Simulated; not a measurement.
# BP (F-43m): V_B, q = −3

Aim: the structure, spin and electronic states of V_B in BP (F-43m) with charge −3. The model is a cell of 54 host atoms with 1 B taken out.

Program: an electronic-structure code. Level of theory: plane-wave PAW DFT, r2SCAN; relaxation and single points of a defect supercell at fixed charge in a uniform background. Results are calculated unless marked as measured.

## (1) The starting structure

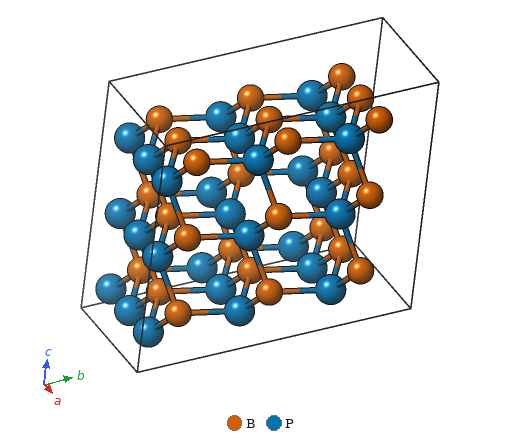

The cell as given, slightly off an axis (boron orange, phosphorus blue).

The cell holds 53 atoms: 26 B and 27 P. Cell: a = 9.767 Å, b = 9.767 Å, c = 9.767 Å, α = 60.0°, β = 60.0°, γ = 60.0°. It derives from BP (space group F-43m). Nearest the centre at fractional (0.667, 0.333, 0.667): P40 at 1.99 Å, P22 at 1.99 Å, P24 at 1.99 Å, P28 at 1.99 Å, B9 at 3.26 Å, B25 at 3.26 Å, B29 at 3.26 Å, B5 at 3.26 Å. The cell carries charge −3.

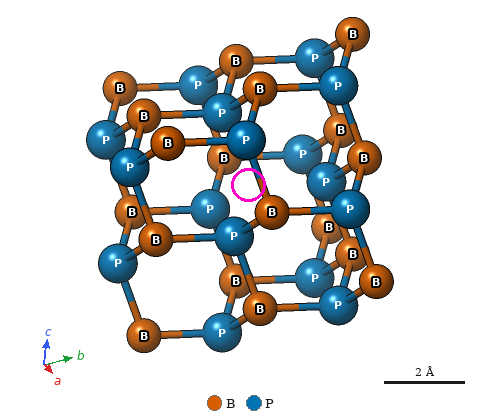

The atoms within 5 Å of the centre. A ring marks the centre wherever it is empty.

Known beforehand: the electronic dielectric constant, 9.31, and the static one, 9.42, computed on the host (DFPT, PBEsol, on the r2SCAN cell), and a cell off the functional's own equilibrium shifts the ionic part.

The relaxed host is scaled by +1.5 % along all axes; the dielectric constants are those of the unstrained host.

The cell's shortest repeat is 9.8 Å.

## (2) Relaxing the atoms, r2SCAN

Each atom starts 0.05 Å or so off its site in a random direction: a symmetric start keeps its symmetry, and would miss off-centre moves and Jahn–Teller distortions. Forces are taken on a 2×2×2 shifted mesh. The cell holds 3 electrons more than the neutral one, with a uniform background that keeps it neutral on the whole.

Contents of qm3.relax/input.yaml:

```yaml
crystal:
  lattice:
    - [0.0, 6.90662457, 6.90662457]
    - [6.90662457, 0.0, 6.90662457]
    - [6.90662457, 6.90662457, 0.0]
  atoms:
    - { symbol: B, position: [0.0, 0.0, 0.0] }
    - { symbol: P, position: [0.25, 0.25, 0.25] }
    - { symbol: B, position: [0.0, 0.0, 0.33333333] }
    - { symbol: P, position: [0.25, 0.25, 0.58333333] }
    - { symbol: B, position: [0.0, 0.0, 0.66666667] }
    - { symbol: P, position: [0.25, 0.25, 0.91666667] }
    - { symbol: B, position: [0.0, 0.33333333, 0.0] }
    - { symbol: P, position: [0.25, 0.58333333, 0.25] }
    - { symbol: B, position: [0.0, 0.33333333, 0.33333333] }
    - { symbol: P, position: [0.25, 0.58333333, 0.58333333] }
    - { symbol: B, position: [0.0, 0.33333333, 0.66666667] }
    - { symbol: P, position: [0.25, 0.58333333, 0.91666667] }
    - { symbol: B, position: [0.0, 0.66666667, 0.0] }
    - { symbol: P, position: [0.25, 0.91666667, 0.25] }
    - { symbol: B, position: [0.0, 0.66666667, 0.33333333] }
    - { symbol: P, position: [0.25, 0.91666667, 0.58333333] }
    - { symbol: B, position: [0.0, 0.66666667, 0.66666667] }
    - { symbol: P, position: [0.25, 0.91666667, 0.91666667] }
    - { symbol: B, position: [0.33333333, 0.0, 0.0] }
    - { symbol: P, position: [0.58333333, 0.25, 0.25] }
    - { symbol: B, position: [0.33333333, 0.0, 0.33333333] }
    - { symbol: P, position: [0.58333333, 0.25, 0.58333333] }
    - { symbol: B, position: [0.33333333, 0.0, 0.66666667] }
    - { symbol: P, position: [0.58333333, 0.25, 0.91666667] }
    - { symbol: B, position: [0.33333333, 0.33333333, 0.0] }
    - { symbol: P, position: [0.58333333, 0.58333333, 0.25] }
    - { symbol: B, position: [0.33333333, 0.33333333, 0.33333333] }
    - { symbol: P, position: [0.58333333, 0.58333333, 0.58333333] }
    - { symbol: B, position: [0.33333333, 0.33333333, 0.66666667] }
    - { symbol: P, position: [0.58333333, 0.58333333, 0.91666667] }
    - { symbol: B, position: [0.33333333, 0.66666667, 0.0] }
    - { symbol: P, position: [0.58333333, 0.91666667, 0.25] }
    - { symbol: B, position: [0.33333333, 0.66666667, 0.33333333] }
    - { symbol: P, position: [0.58333333, 0.91666667, 0.58333333] }
    - { symbol: B, position: [0.33333333, 0.66666667, 0.66666667] }
    - { symbol: P, position: [0.58333333, 0.91666667, 0.91666667] }
    - { symbol: B, position: [0.66666667, 0.0, 0.0] }
    - { symbol: P, position: [0.91666667, 0.25, 0.25] }
    - { symbol: B, position: [0.66666667, 0.0, 0.33333333] }
    - { symbol: P, position: [0.91666667, 0.25, 0.58333333] }
    - { symbol: B, position: [0.66666667, 0.0, 0.66666667] }
    - { symbol: P, position: [0.91666667, 0.25, 0.91666667] }
    - { symbol: B, position: [0.66666667, 0.33333333, 0.0] }
    - { symbol: P, position: [0.91666667, 0.58333333, 0.25] }
    - { symbol: B, position: [0.66666667, 0.33333333, 0.33333333] }
    - { symbol: P, position: [0.91666667, 0.58333333, 0.58333333] }
    - { symbol: P, position: [0.91666667, 0.58333333, 0.91666667] }
    - { symbol: B, position: [0.66666667, 0.66666667, 0.0] }
    - { symbol: P, position: [0.91666667, 0.91666667, 0.25] }
    - { symbol: B, position: [0.66666667, 0.66666667, 0.33333333] }
    - { symbol: P, position: [0.91666667, 0.91666667, 0.58333333] }
    - { symbol: B, position: [0.66666667, 0.66666667, 0.66666667] }
    - { symbol: P, position: [0.91666667, 0.91666667, 0.91666667] }
  host:
    repeats: [3, 3, 3]
    atoms:
      - { symbol: B, position: [0.0, 0.0, 0.0] }
      - { symbol: P, position: [0.75, 0.75, 0.75] }
total_charge: -3
basis:
  ecutwfc: 500
  xc_grid: 2
hamiltonian:
  xc: r2scan
  pseudopotentials: { kind: paw, paw: { folder: soft_1 } }
kpoints:
  mp_grid: { grid: [2, 2, 2], shift: [0.5, 0.5, 0.5] }
scf:
  occupations: { method: fixed }
  max_iter: 100
output:
  forces: true
  charged_corrections:
    epsilon: 9.31
    static_epsilon: 9.42
    defect_position: [0.666667, 0.333333, 0.666667]
relax:
  f_tol: 0.02
  max_steps: 80
  random_displacement: { amplitude: 0.05, seed: 6613 }
checkpoint:
  write: "../qm3.relax.run"
  compress: false
  write_wavefunctions: true
  write_every: 100000
```

On the command line:

```console
dft run input.yaml --threads 4 --pin off --max-ram 7536MiB --backend cpu --events-out ev --progress --plain --runs-dir out
```

Numbers of over 12 decimals in the logs are rounded to 6 here.

What it wrote:

```text
[... repeated set-up lines and file paths are left out, and long positions are rounded to six places ...]
Engine: dft, aarch64-unknown-linux-gnu
Pseudopotentials: kind: paw
Pseudopotential: B, paw, valence charge 3, recommended cutoff 500 eV (meta_gga), soft_1/B.paw
Pseudopotential: P, paw, valence charge 5, recommended cutoff 500 eV (meta_gga), soft_1/P.paw
Functional definition: r2SCAN
  parameter k0 = 0.174
  parameter k1 = 0.065
  parameter a1 = 4.9479
  exchange = r2scan_x(k0 = k0, k1 = k1, a1 = a1)
  correlation = r2scan_c
Crystal: 53 atoms, lattice volume = 658.912 Å³
Basis set: ecut = 500 eV, 16625 PW (Γ), exchange–correlation on 144×144×144 points (8 copies of the dense FFT grid, shifted against one another)
Bands: 161, of which v1, the nominal top of the filled ones, is band 108 counted from 1 (107 counted from 0)
Symmetry: 1 space group operations
k-points: 4 of 8 (time reversal used)
Non-local potential: B, projectors of the file, l = 0: 2, l = 1: 2, l = 2: 1
Non-local potential: P, projectors of the file, l = 0: 2, l = 1: 2, l = 2: 1
PAW form: soft (Blöchl's): semilocal exchange-correlation on the pseudo side does not see the compensation charge
PAW frozen core: B, regenerated for the run's functional (the file was generated under x = pbe(κ = 0.804, μ = 0.219515), c = pbe(β = 0.066725))
PAW frozen core: P, regenerated for the run's functional (the file was generated under x = pbe(κ = 0.804, μ = 0.219515), c = pbe(β = 0.066725))
PAW one-centre angular grid: B, 302 points (default); XC on 223 of its mesh's 2233 points in the sphere
PAW one-centre angular grid: P, 302 points (default); XC on 160 Gauss nodes
Initial density: superposition of atomic densities (chi_scale 0.1, normalization cell, long waves kept (reshape's long-wave potential 0.02 eV rms))
Initial wavefunctions: pseudopotential atomic-orbital guess
Functional: x = r2scan, c = r2scan; τ floored in thin density (d = 2e-4 eV/Å³)
SCF iter   1: F=—  HF=-24568.597808 eV  |F-HF|=—  |Δ(HF+E_count)|=         —  Δρ=7.77e-2  dr2=4.51e1  dr2_τ=5.04e0  ethr=3.10e-3  ⟨swp⟩=5.8  Hψ=2353  notcnv=0  defer=192
preconditioner: auto → Resta (q_TF=auto, 2.265 Å⁻¹)  ε∞=4.5  [insulator: Δε(μ)=0.987 eV  Ē_g=11.298 eV  n_scr=136 (ndim 8)  ℏωp=21.3 eV  f_vac=0.000  ε∞_Penn≈4.5]
SCF iter   2: F=—  HF=-24560.812910 eV  |F-HF|=—  |Δ(HF+E_count)|=    7.78e0  Δρ=3.87e-2  dr2=9.49e0  dr2_τ=2.09e-1  ethr=3.10e-3  ⟨swp⟩=3.0  Hψ=1154  notcnv=0  defer=196
SCF iter   3: F=—  HF=-24559.996399 eV  |F-HF|=—  |Δ(HF+E_count)|=   8.17e-1  Δρ=8.24e-3  dr2=4.69e-1  dr2_τ=1.59e-2  ethr=3.10e-3  ⟨swp⟩=3.0  Hψ=920  notcnv=0  defer=192
SCF iter   4: F=—  HF=-24560.020196 eV  |F-HF|=—  |Δ(HF+E_count)|=   2.38e-2  Δρ=1.38e-3  dr2=1.30e-2  dr2_τ=7.31e-4  ethr=2.17e-4  ⟨swp⟩=4.0  Hψ=1123  notcnv=0  defer=202
SCF iter   5: F=—  HF=-24560.023127 eV  |F-HF|=—  |Δ(HF+E_count)|=   2.93e-3  Δρ=4.20e-4  dr2=2.08e-3  dr2_τ=7.31e-5  ethr=6.02e-6  ⟨swp⟩=3.8  Hψ=1104  notcnv=0  defer=204
SCF iter   6: F=—  HF=-24560.023014 eV  |F-HF|=—  |Δ(HF+E_count)|=   1.13e-4  Δρ=7.43e-5  dr2=4.70e-5  dr2_τ=2.52e-6  ethr=9.65e-7  ⟨swp⟩=2.8  Hψ=1008  notcnv=0  defer=204
SCF iter   7: F=-24560.023017 eV  HF=-24560.023018 eV  |F-HF|=6.54e-7  |Δ(HF+E_count)|=   3.75e-6  Δρ=1.54e-5  dr2=1.90e-6  dr2_τ=1.08e-7  ethr=4.63e-9  ⟨swp⟩=5.8  Hψ=2166  notcnv=0
SCF 1 converged in 7 iterations: F = -24560.023017 eV  dr2 = 1.90e-6
  greatest PAW one-centre occupation: 0.779 electrons in one spin orbital (limit 2), on the P atom at site 23 (counted from 0), in its partial waves of l = 0
relax step   1: F+E_penalty+E_count = -24560.02301696 eV  Δ(F+E_penalty+E_count) = +0.000e0 eV  max|allowed force component| = 1.751e0 eV/Å  Δτ_max = 0.0000 Å  (7 SCF iters, dr2 threshold 1.00e-5 eV, accepted)
[... the SCF cycles and remarks between the steps are left out from here to the last step ...]
relax step   2: F+E_penalty+E_count = -24561.21152442 eV  Δ(F+E_penalty+E_count) = -1.189e0 eV  max|allowed force component| = 9.671e-1 eV/Å  Δτ_max = 0.0921 Å  (5 SCF iters, dr2 threshold 1.00e-4 eV, accepted)
relax step   3: F+E_penalty+E_count = -24561.57905960 eV  Δ(F+E_penalty+E_count) = -3.675e-1 eV  max|allowed force component| = 6.403e-2 eV/Å  Δτ_max = 0.0801 Å  (5 SCF iters, dr2 threshold 5.85e-5 eV, accepted)
relax step   4: F+E_penalty+E_count = -24561.57643634 eV  Δ(F+E_penalty+E_count) = +2.623e-3 eV  max|allowed force component| = 1.258e-1 eV/Å  Δτ_max = 0.0247 Å  (6 SCF iters, rejected (line search))
SCF iter   1: F=—  HF=-24561.579503 eV  |F-HF|=—  |Δ(HF+E_count)|=         —  Δρ=6.23e-4  dr2=2.13e-3  dr2_τ=1.39e-3  ethr=8.62e-6  ⟨swp⟩=6.0  Hψ=1322  notcnv=0  defer=204
SCF iter   2: F=—  HF=-24561.580489 eV  |F-HF|=—  |Δ(HF+E_count)|=   9.85e-4  Δρ=3.56e-4  dr2=5.71e-4  dr2_τ=9.19e-6  ethr=9.85e-7  ⟨swp⟩=2.0  Hψ=1015  notcnv=0  defer=204
SCF iter   3: F=—  HF=-24561.580514 eV  |F-HF|=—  |Δ(HF+E_count)|=   2.52e-5  Δρ=4.65e-5  dr2=1.13e-5  dr2_τ=5.51e-7  ethr=2.64e-7  ⟨swp⟩=2.0  Hψ=805  notcnv=0  defer=203
SCF iter   4: F=—  HF=-24561.580306 eV  |F-HF|=—  |Δ(HF+E_count)|=   2.08e-4  Δρ=1.28e-5  dr2=1.01e-6  dr2_τ=4.06e-8  ethr=5.23e-9  ⟨swp⟩=3.0  Hψ=892  notcnv=0  defer=200
SCF iter   5: F=-24561.580306 eV  HF=-24561.580306 eV  |F-HF|=2.92e-9  |Δ(HF+E_count)|=   5.46e-7  Δρ=3.25e-6  dr2=8.78e-8  dr2_τ=4.62e-9  ethr=4.63e-11  ⟨swp⟩=6.0  Hψ=2290  notcnv=0
SCF 5 converged in 5 iterations: F = -24561.580306 eV  dr2 = 8.78e-8
relax step   5: F+E_penalty+E_count = -24561.58030639 eV  Δ(F+E_penalty+E_count) = -1.247e-3 eV  max|allowed force component| = 1.474e-2 eV/Å  Δτ_max = 0.0123 Å  (5 SCF iters, accepted)
NSCF: frozen V_eff on 4 k-points
the band table was solved once a step of the walk had ended and its energy, with any forces and stress, was formed, with the checks that follow a solve (3935 applications of the Hamiltonian). They found nothing against the state; [...]
iter 1 solved again at ethr=4.06e-11 eV; its pass at ethr=3.10e-3 eV (dr2=8.77e-8 eV) is discarded
SCF iter   1: F=—  HF=-24561.580306 eV  |F-HF|=—  |Δ(HF+E_count)|=         —  Δρ=3.25e-6  dr2=8.78e-8  dr2_τ=4.62e-9  ethr=4.06e-11  ⟨swp⟩=1.0  Hψ=1800  notcnv=0
SCF iter   2: F=-24561.580306 eV  HF=-24561.580306 eV  |F-HF|=1.49e-8  |Δ(HF+E_count)|=   1.73e-8  Δρ=1.93e-6  dr2=2.35e-8  dr2_τ=4.15e-10  ethr=4.06e-11  ⟨swp⟩=4.8  Hψ=1669  notcnv=0
SCF 6 converged in 2 iterations: F = -24561.580306 eV  dr2 = 2.35e-8
NSCF: frozen V_eff on 4 k-points
the band table was solved once a step of the walk had ended and its energy, with any forces and stress, was formed, with the checks that follow a solve (2497 applications of the Hamiltonian). They found nothing against the state; [...]
SCF converged after 2 iterations
Free energy (F): -24561.580306 eV
Harris-Foulkes:  -24561.580306 eV  (|F-HF|=1.49e-8)
Internal energy: -24561.580306 eV  (E = F + TS)
E sigma→0 (E₀):  -24561.580306 eV
Fermi energy:    9.534083 eV
--- Per-component energies (eV) ---
  E_band       = 410.548818
  E_kinetic    = 3195.373196
  E_local      = -1755.916978  (includes V_loc(G=0)·N_el)
  E_nonlocal   = 1048.162218
  E_hartree    = 488.583569
  E_xc         = -2717.037102
  E_vxc        = -2913.579203  (∫ρ·V_xc dr)
  E_paw        = -17351.957901  (= ΣΔE_a)
  E_vpaw       = -273.328819  (= ΣTr[D̂ρ^β])
  E_aug_tail   = 0.000002  (compensation charges beyond the density's cutoff)
  E_vtau       = 132.671219  (kinetic-family band-sum trace: ∫τ·v_τ [+ j·A + Jᵃ·Aᵃ] dr)
  E_ewald      = -7465.855071
  E_core_change = -2.932238  (= ΣΔE_core)
  E_smearing   = -0.000000  (= −TS)
  E_closure    = -0.000000  (closes the sum)
  E_deformation_potential = -45.991906  (in the stress; not in F)
  Σ components = -24561.580306   (vs F -24561.580306, Δ=0.00e0)
--- Forces (eV/Å), atoms counted from 1 ---
  atom   1  B     -0.00091188     0.00014575    -0.00210040
  atom   2  P      0.00049975    -0.00048188     0.00179189
  [... 2 atoms left out ...]
  atom   5  B      0.00071274    -0.00168602    -0.00946702
  [... 5 atoms left out ...]
  atom  11  B      0.00587826     0.00001115     0.00099319
  [... 10 atoms left out ...]
  atom  22  P     -0.00036325     0.00319998     0.00238099
  [... 1 atom left out ...]
  atom  24  P     -0.00193079     0.00304512     0.00142816
  atom  25  B      0.00046460    -0.00111523    -0.00112695
  [... 2 atoms left out ...]
  atom  28  P      0.00419608     0.00144564    -0.00154920
  [... 8 atoms left out ...]
  atom  37  B     -0.00300411    -0.00527195     0.00506987
  [... 2 atoms left out ...]
  atom  40  P      0.00371105    -0.00017761    -0.00225941
  [... 2 atoms left out ...]
  atom  43  B     -0.00121412    -0.00189922     0.00590352
  [... 8 atoms left out ...]
  atom  52  B     -0.00264022     0.00825890    -0.00188134
  [... 1 atom left out ...]
  max |Σ_I F_I| component: 1.48e-3 eV/Å
--- Charged-cell corrections in eV (Makov–Payne, q = -3.000 e, ε = 9.420) ---
  F (periodic)     = -24561.580306  (uncorrected; the corrections below are reported, never added to it)
  E_corr1          = +2.283199  (monopole, q²α_M/2εL)
  F Makov-Payne    = -24559.297107  (F + E_corr1; no measured alignment; for a localised charge, not one spread in a band: unchecked)
  no potential alignment in this run, which stands beside a crystal: run the host's input off dft write-host-input, and read the two finished runs by dft place-levels (neither reads a slab, a wire or a sheet, whose cell leaves a vacuum)
--- Band table (eV) ---
  k-point 0: bands = ["-7.3447", "-6.3511", "-5.7604", "-5.7602", [... 153 left out ...] "14.6199", "14.6348", "14.8350", "14.8352"]
  k-point 1: bands = ["-7.0363", "-6.6665", "-6.3605", "-6.0450", [... 153 left out ...] "14.5752", "14.6993", "14.7908", "14.8147"]
  [... further k-points left out ...]
--- Relaxed structure (5 steps of the walk, 4 accepted, 0 SCFs on fresh bases) ---
  F+E_penalty+E_count = -24561.58030639 eV   max|allowed force component| = 1.474e-2 eV/Å
  atoms:
    - { symbol: B, position: [-0.000416, 0.000633, -0.000348] }
    - { symbol: P, position: [0.248648, 0.251628, 0.248735] }
    [... 2 atoms left out ...]
    - { symbol: B, position: [0.001701, 0.004199, 0.663947] }
    [... 5 atoms left out ...]
    - { symbol: B, position: [0.001643, 0.330575, 0.663721] }
    [... 10 atoms left out ...]
    - { symbol: P, position: [0.586178, 0.253157, 0.586261] }
    [... 1 atom left out ...]
    - { symbol: P, position: [0.585122, 0.252096, 0.910466] }
    - { symbol: B, position: [0.337214, 0.330826, 0.001766] }
    [... 2 atoms left out ...]
    - { symbol: P, position: [0.585218, 0.577262, 0.585219] }
    [... 8 atoms left out ...]
    - { symbol: B, position: [0.663885, 0.004146, 0.001811] }
    [... 2 atoms left out ...]
    - { symbol: P, position: [0.910423, 0.252095, 0.585184] }
    [... 2 atoms left out ...]
    - { symbol: B, position: [0.663631, 0.330565, 0.001740] }
    [... 8 atoms left out ...]
    - { symbol: B, position: [0.663663, 0.668574, 0.663720] }
    [... 1 atom left out ...]
```

Wall time 2.4 min (4 threads of Arm Neoverse V1, shared host); peak memory 3 GiB; 9.3 min of CPU time.

Relaxation path:

```csv
step,energy less that of the first step (eV),largest force component (eV/Å)
1,0.0000,1.7510
2,-1.1885,0.9671
3,-1.5560,0.0640
4,-1.5534,0.1258
5,-1.5573,0.0147
```

Relaxation step 4 was tried and not accepted.

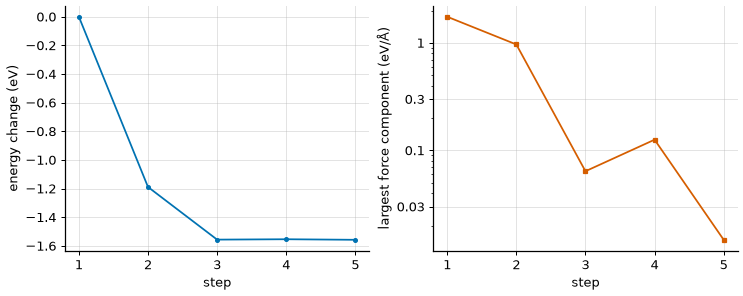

Energy and largest force along the relaxation.

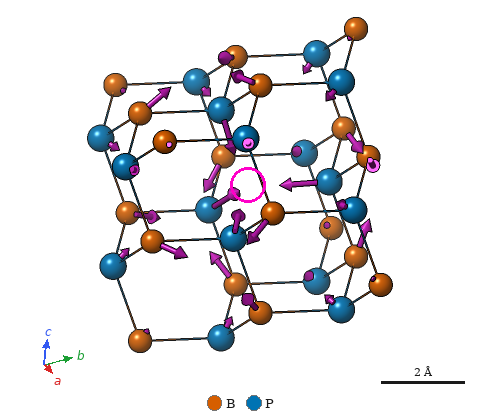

Displacements in the relaxation from the typed sites near the centre, exaggerated, the mean shift taken out; the longest in the cell stands for 0.07 Å. A ring marks the centre wherever it is empty.

The atoms that moved most (Å, from the sites as typed, ahead of the random displacement, the mean shift of all atoms taken out):

```csv
atom,dx,dy,dz,length
P22,0.040,0.039,0.040,0.069
P28,-0.031,0.026,-0.031,0.051
P24,-0.031,-0.031,0.025,0.050
P40,0.025,-0.031,-0.030,0.050
B43,-0.009,-0.009,-0.042,0.044
B11,-0.042,-0.009,-0.009,0.044
B52,-0.009,-0.042,-0.009,0.044
B41,0.012,-0.040,0.012,0.044
```

The largest force component ends at 0.0147 eV/Å, within the tolerance of 0.02 eV/Å. The energy fell by 1.56 eV, counted from the randomly displaced start.

The atoms nearest to the centre after the run:

```csv
atom,distance (Å)
P22,1.923
P40,1.944
P24,1.944
P28,1.945
B41,3.236
B45,3.237
B29,3.237
B5,3.244
B11,3.244
B37,3.245
B43,3.245
B9,3.245
B52,3.246
B25,3.246
B35,3.246
B50,3.246
```

(Continued in part 2 of 2.)

[Logs are printed without paths, hosts, clocks, repeated set-up lines and the standing remarks that a program may print on its own settings, such as how far it seeks lower states.]

[Hosts, paths, dates, database ids (printed as entryN), source tags and the programs' standing remarks are cut or masked in the printed files.]

[A defect's name tells the site on which it was built; relaxed atoms can leave that site.]

[For some hosts the program warned that the k-mesh of the response run may be too coarse for force constants and the static dielectric constant; such warnings are not shown here.]
